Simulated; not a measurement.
# C₃H₅F: single points with varied inputs, part 2 of 2

Gaussian basis; the settings change from run to run. The steps go on from the part before.

## Step 6: BLYP/cc-pVDZ

This run has D3(BJ) with three-body dispersion.

in.yaml reads:

```yaml
crystal:
  periodic: [false, false, false]
  atoms:
    - {symbol: C, position_ang: [-0.017847, 1.321977, 0.377186]}
    - {symbol: C, position_ang: [0.479023, 0.248282, -0.215246]}
    - {symbol: C, position_ang: [-0.151684, -1.097873, -0.202985]}
    - {symbol: F, position_ang: [-1.332169, -1.107927, 0.505323]}
    - {symbol: H, position_ang: [0.493899, 2.275170, 0.329404]}
    - {symbol: H, position_ang: [-0.950519, 1.277388, 0.926637]}
    - {symbol: H, position_ang: [1.416067, 0.302077, -0.765192]}
    - {symbol: H, position_ang: [-0.369386, -1.430672, -1.225357]}
    - {symbol: H, position_ang: [0.521116, -1.834621, 0.253029]}
basis:
  gaussian: {orbitals: cc-pVDZ}
hamiltonian: {xc: {name: BLYP}, dispersion: d3bjatm}
output: {forces: true}
```

Run with:

```bash
dft run in.yaml --threads 2 --pin off --events-out ev --progress --plain --max-ram 22528MiB --backend cpu
```

Output:

```text
Functional definition: BLYP
  name "BLYP"
  cite "Becke, Phys. Rev. A 38, 3098 (1988) doi:10.1103/PhysRevA.38.3098"
  cite "Lee, Yang & Parr, Phys. Rev. B 37, 785 (1988) doi:10.1103/PhysRevB.37.785"
  parameter beta = 0.0042
  parameter a = 0.04918
  parameter b = 0.132
  parameter c = 0.2533
  parameter d = 0.349
  exchange = b88_x(beta = beta)
  correlation = lyp_c(a = a, b = b, c = c, d = d)
966 factors; their error is unknown
mean field evaluation 1: about -5899.3508 eV, gradient 5.2e1 eV
mean field evaluation 2: about -5893.5461 eV, gradient 6.9e1 eV
mean field evaluation 4: about -5906.5897 eV, gradient 4.2e0 eV
mean field evaluation 8: about -5906.5992 eV, gradient 2.3e-1 eV
mean field evaluation 16: about -5906.5994 eV, gradient 4.7e-5 eV
mean field -5906.59937107 eV, -217.0635232501 hartree, gradient 4.7e-5 eV, S^2 0.000000; 0 other end points of the search recorded, 0 dependent functions left out
the calculation of the forces begins
reference -5906.59961986 eV, -217.0635323928 hartree; 16, 16 occupied and 65, 65 virtual orbitals, 966 factors
Total energy: -5906.88351030 eV, -217.0739651741 hartree
Atom 0 at    -0.017847     1.321977     0.377186 Å, force    -0.273236     0.565030     0.319149 eV/Å
Atom 1 at     0.479023     0.248282    -0.215246 Å, force     0.348213    -0.493821    -0.344892 eV/Å
Atom 2 at    -0.151684    -1.097873    -0.202985 Å, force     0.193684     0.077127    -0.096256 eV/Å
Atom 3 at    -1.332169    -1.107927     0.505323 Å, force    -0.951073    -0.000755     0.572779 eV/Å
Atom 4 at     0.493899     2.275170     0.329404 Å, force     0.253709     0.504620    -0.015521 eV/Å
Atom 5 at    -0.950519     1.277388     0.926637 Å, force    -0.471138    -0.041360     0.272960 eV/Å
Atom 6 at     1.416067     0.302077    -0.765192 Å, force     0.490208     0.026720    -0.287210 eV/Å
Atom 7 at    -0.369386    -1.430672    -1.225357 Å, force    -0.027775    -0.213652    -0.596572 eV/Å
Atom 8 at     0.521116    -1.834621     0.253029 Å, force     0.437408    -0.423908     0.175562 eV/Å
Dipole moment:     0.255956    -0.032738    -0.163144 e Å
```

Wall time 1.3 s (2 threads of AMD EPYC 7R13, shared host).

Largest force 1.110 eV/Å, dipole 1.47 D.

## Step 7: B3LYP5/def2-SVPD

in.yaml, as its differences from that of step 6:

```diff
@@ -13,4 +13,3 @@
 basis:
-  gaussian: {orbitals: cc-pVDZ}
-hamiltonian: {xc: {name: BLYP}, dispersion: d3bjatm}
-output: {forces: true}
+  gaussian: {orbitals: def2-SVPD}
+hamiltonian: {xc: {name: B3LYP5}}
```

The command is unchanged.

Output:

```text
Functional definition: B3LYP5
  name "B3LYP5"
  cite "Stephens, Devlin, Chabalowski & Frisch, J. Phys. Chem. 98, 11623 (1994) doi:10.1021/j100096a001"
  cite "Becke, Phys. Rev. A 38, 3098 (1988) doi:10.1103/PhysRevA.38.3098"
  cite "Lee, Yang & Parr, Phys. Rev. B 37, 785 (1988) doi:10.1103/PhysRevB.37.785"
  cite "Vosko, Wilk & Nusair, Can. J. Phys. 58, 1200 (1980) doi:10.1139/p80-159"
  parameter a0 = 0.2
  parameter ax = 0.72
  parameter ac = 0.81
  exchange = (1 - a0 - ax)*slater_x + ax*b88_x + a0*exact_x
  correlation = (1 - ac)*vwn5_c + ac*lyp_c
1012 factors; their error is unknown
mean field evaluation 1: about -5896.4830 eV, gradient 4.5e1 eV
mean field evaluation 2: about -5894.9711 eV, gradient 5.2e1 eV
mean field evaluation 4: about -5901.4552 eV, gradient 3.1e0 eV
mean field evaluation 8: about -5901.4765 eV, gradient 4.2e-2 eV
mean field evaluation 16: about -5901.4546 eV, gradient 3.4e-5 eV
mean field -5901.45456217 eV, -216.8744550101 hartree, gradient 3.4e-5 eV, S^2 0.000000; 0 other end points of the search recorded, 0 dependent functions left out
reference -5901.45479611 eV, -216.8744636075 hartree; 16, 16 occupied and 107, 107 virtual orbitals, 1012 factors
Total energy: -5901.45479611 eV, -216.8744636075 hartree
```

Wall time 2 s (2 threads of AMD EPYC 7R13, shared host).

## Step 8: wB97X/def2-TZVPD

Set apart from the defaults: a point charge of 2.00 e beside it.

in.yaml, as its differences from that of step 7:

```diff
@@ -13,3 +13,3 @@
 basis:
-  gaussian: {orbitals: def2-SVPD}
-hamiltonian: {xc: {name: B3LYP5}}
+  gaussian: {orbitals: def2-TZVPD, point_charges: [{charge: 2.00, position_ang: [5.597, 0.302, 0.979]}]}
+hamiltonian: {xc: {name: wB97X}}
```

Launched as before.

Output:

```text
Functional definition: wB97X
  name "wB97X"
  cite "Chai & Head-Gordon, J. Chem. Phys. 128, 084106 (2008) doi:10.1063/1.2834918"
  cite "Becke, J. Chem. Phys. 107, 8554 (1997) doi:10.1063/1.475007"
  parameter omega = 0.3/bohr
  parameter cx = 0.157706
  parameter cx1 = 0.726479
  parameter cx2 = 1.04760
  parameter cx3 = -5.70635
  parameter cx4 = 13.2794
  parameter css1 = -4.33879
  parameter css2 = 18.2308
  parameter css3 = -31.7430
  parameter css4 = 17.2901
  parameter cos1 = 2.37031
  parameter cos2 = -11.3995
  parameter cos3 = 6.58405
  parameter cos4 = -3.78132
  # The coefficients of nought are those of the uniform gas.
  exchange = spin_sum(e_x_unif_sr(omega)*poly(b97_u_x, 1 - cx, cx1, cx2, cx3, cx4)) + cx*exact_x_sr(omega)
      + exact_x_lr(omega)
  correlation = spin_sum(e_c_pw_same_spin*poly(b97_u_same, 1, css1, css2, css3, css4))
      + integral(e_c_pw_opposite_spin*poly(b97_u_opposite, 1, cos1, cos2, cos3, cos4))
974 factors; their error is unknown
373 factors; integrals over basis functions are off by at most 1.5e-5 eV
mean field evaluation 1: about -5906.6625 eV, gradient 3.7e1 eV
mean field evaluation 2: about -5908.2707 eV, gradient 2.7e1 eV
mean field evaluation 4: about -5909.5510 eV, gradient 2.0e0 eV
mean field evaluation 8: about -5909.5620 eV, gradient 7.9e-2 eV
mean field evaluation 16: about -5909.5391 eV, gradient 2.6e-4 eV
mean field -5909.53908671 eV, -217.1715558070 hartree, gradient 3.3e-5 eV, S^2 0.000000; 0 other end points of the search recorded, 0 dependent functions left out
reference -5909.53904693 eV, -217.1715543451 hartree; 16, 16 occupied and 180, 180 virtual orbitals, 974 factors
Total energy: -5909.53904693 eV, -217.1715543451 hartree
```

Run time: 7.5 s. Hardware: 2 threads of AMD EPYC 7R13, shared host; peak memory 0.54 GiB.

## Step 9: PBE/x2c-TZVPPall

Set apart from the defaults: charge -1, multiplicity 2, a point charge of 1.00 e beside it, D3(BJ) with three-body dispersion, high accuracy.

in.yaml, as its differences from that of step 8:

```diff
@@ -13,3 +13,7 @@
 basis:
-  gaussian: {orbitals: def2-TZVPD, point_charges: [{charge: 2.00, position_ang: [5.597, 0.302, 0.979]}]}
-hamiltonian: {xc: {name: wB97X}}
+  gaussian: {orbitals: x2c-TZVPPall, point_charges: [{charge: 1.00, position_ang: [5.380, 0.027, 0.224]}]}
+total_charge: -1
+magnetization: {spin_polarized: true, initial_magnetization: 1}
+hamiltonian: {xc: {name: PBE}, dispersion: d3bjatm}
+accuracy: high
+output: {forces: true}
```

Launched as before.

Output:

```text
Functional definition: PBE
  name "PBE"
  cite "Perdew, Burke & Ernzerhof, Phys. Rev. Lett. 77, 3865 (1996) doi:10.1103/PhysRevLett.77.3865"
  parent pbe
  parameter kappa = 0.804
  parameter beta = 0.06672455060314922
  exchange = pbe_x(kappa = kappa, mu = beta*pi^2/3)
  correlation = pbe_c(beta = beta)
3430 factors; integrals over basis functions are off by at most 1.0e-8 eV
mean field evaluation 1: about -5895.3203 eV, gradient 5.3e1 eV
mean field evaluation 2: about -5831.3925 eV, gradient 1.1e2 eV
mean field evaluation 4: about -5905.5039 eV, gradient 2.3e1 eV
mean field evaluation 8: about -5908.1487 eV, gradient 2.8e0 eV
mean field evaluation 16: about -5908.1925 eV, gradient 4.7e-2 eV
mean field evaluation 32: about -5908.1925 eV, gradient 1.5e-6 eV
mean field evaluation 64: about -5907.6289 eV, gradient 8.1e0 eV
mean field -5908.19252024 eV, -217.1220704021 hartree, gradient 9.8e-8 eV, S^2 0.751574; 5 other end points of the search recorded, 0 dependent functions left out
the calculation of the forces begins
reference -5908.19252373 eV, -217.1220705304 hartree; 17, 16 occupied and 177, 178 virtual orbitals, 3430 factors
Total energy: -5908.32916498 eV, -217.1270920038 hartree
Relativity: scalar
Atom 0 at    -0.017847     1.321977     0.377186 Å, force    -1.174913     1.939301     1.141361 eV/Å
Atom 1 at     0.479023     0.248282    -0.215246 Å, force     0.702686    -2.199823    -0.876204 eV/Å
Atom 2 at    -0.151684    -1.097873    -0.202985 Å, force     0.971640     0.849830     0.143767 eV/Å
Atom 3 at    -1.332169    -1.107927     0.505323 Å, force    -0.986928    -0.281396     0.598862 eV/Å
Atom 4 at     0.493899     2.275170     0.329404 Å, force     0.030611     0.474747    -0.214983 eV/Å
Atom 5 at    -0.950519     1.277388     0.926637 Å, force    -0.087571     0.100056     0.365397 eV/Å
Atom 6 at     1.416067     0.302077    -0.765192 Å, force     1.412712    -0.310570    -0.020992 eV/Å
Atom 7 at    -0.369386    -1.430672    -1.225357 Å, force    -0.321574    -0.457396    -0.919708 eV/Å
Atom 8 at     0.521116    -1.834621     0.253029 Å, force     0.165711    -0.156526    -0.083829 eV/Å
Dipole moment:    -0.934926    -0.444470     0.280993 e Å
```

Wall time 33 s (2 threads of AMD EPYC 7R13, shared host); peak memory 1.1 GiB.

Largest force 2.539 eV/Å, ⟨S²⟩ 0.752.

## Step 10: PBE-QIDH/cc-pVDZ

Set apart from the defaults: relativity set to none, high accuracy.

in.yaml, as its differences from that of step 9:

```diff
@@ -13,7 +13,4 @@
 basis:
-  gaussian: {orbitals: x2c-TZVPPall, point_charges: [{charge: 1.00, position_ang: [5.380, 0.027, 0.224]}]}
-total_charge: -1
-magnetization: {spin_polarized: true, initial_magnetization: 1}
-hamiltonian: {xc: {name: PBE}, dispersion: d3bjatm}
+  gaussian: {orbitals: cc-pVDZ}
+hamiltonian: {xc: {name: PBE-QIDH}, pseudopotentials: {relativity: none}}
 accuracy: high
-output: {forces: true}
```

Same command.

Output:

```text
Functional definition: PBE-QIDH
  name "PBE-QIDH"
  cite "Brémond, Sancho-García, Pérez-Jiménez & Adamo, J. Chem. Phys. 141, 031101 (2014) doi:10.1063/1.4890314"
  cite "Perdew, Burke & Ernzerhof, Phys. Rev. Lett. 77, 3865 (1996) doi:10.1103/PhysRevLett.77.3865"
  parameter a = 3^(-1/3)
  parameter c = 1/3
  exchange = (1 - a)*pbe_x + a*exact_x
  correlation = (1 - c)*pbe_c + c*(mp2_os + mp2_ss)
1917 factors; integrals over basis functions are off by at most 3.5e-9 eV
mean field evaluation 1: about -5891.9845 eV, gradient 2.8e1 eV
mean field evaluation 2: about -5891.9850 eV, gradient 2.8e1 eV
mean field evaluation 4: about -5893.9527 eV, gradient 2.8e0 eV
mean field evaluation 8: about -5893.9709 eV, gradient 5.5e-2 eV
mean field evaluation 16: about -5893.9709 eV, gradient 1.3e-5 eV
mean field -5893.97093000 eV, -216.5994366006 hartree, gradient 5.6e-8 eV, S^2 0.000000; 0 other end points of the search recorded, 0 dependent functions left out
4 core orbitals not correlated: weight in the atoms' cores, before any rotation towards them, 1.000 or more for the frozen orbitals, at most 0.000 for the correlated occupied ones
reference -5893.97093085 eV, -216.5994366316 hartree; 12, 12 occupied and 65, 65 virtual orbitals, 1917 factors
second order -18.13111433 eV of doubles, -0.00000000 eV of singles
Total energy: -5900.01463562 eV, -216.8215386856 hartree
```

Wall time 4.2 s (2 threads of AMD EPYC 7R13, shared host).

## Step 11: The runs in one table

```tsv
level	charge	multiplicity	geometry	functions	energy (eV)	time
B97/def2-SVP	0	1	shaken	81	-5899.386	9 s
B2PLYP/STO-3G	0	3	scaled	25	-5816.818	2 s
wB97/pcseg-2	1	2	relaxed	190	-5903.167	9 s
B2GP-PLYP/aug-cc-pVDZ	0	1	relaxed	137	-5902.479	7 s
BLYP/cc-pVDZ	0	1	relaxed	81	-5906.884	1.3 s
B3LYP5/def2-SVPD	0	1	relaxed	123	-5901.455	2 s
wB97X/def2-TZVPD	0	1	relaxed, point charge	196	-5909.539	7.5 s
PBE/x2c-TZVPPall	-1	2	relaxed, point charge	194	-5908.329	33 s
PBE-QIDH/cc-pVDZ	0	1	relaxed	81	-5900.015	4.2 s
```

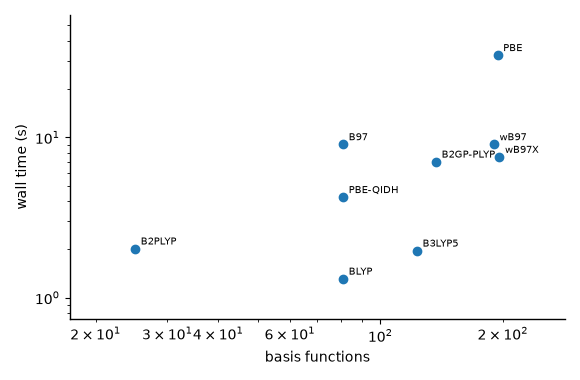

Wall time against the number of basis functions (shared host).

## Step 12: Outcome

This closing draws on all 2 parts.

| quantity | value |
| --- | --- |
| runs | 9 |
| quickest | BLYP/cc-pVDZ, 1.3 s |
| slowest | PBE/x2c-TZVPPall, 33 s |
| spread of total energies, same state and geometry | 6.9 eV |
| dipole, same state and geometry | 1.47 to 1.76 D |

In words: Run time spans a factor of 25, from BLYP/cc-pVDZ to PBE/x2c-TZVPPall. The jobs differ in tasks and options as well as level. Total energies at one charge and spin differ by 7 eV between levels, so only differences within one level mean anything. At the PBE0-D4/def2-TZVP geometry and in the same state, runs without warnings or point charges leave forces up to 1.11 eV/Å (BLYP/cc-pVDZ), against 17.5 eV/Å where the atoms were moved.
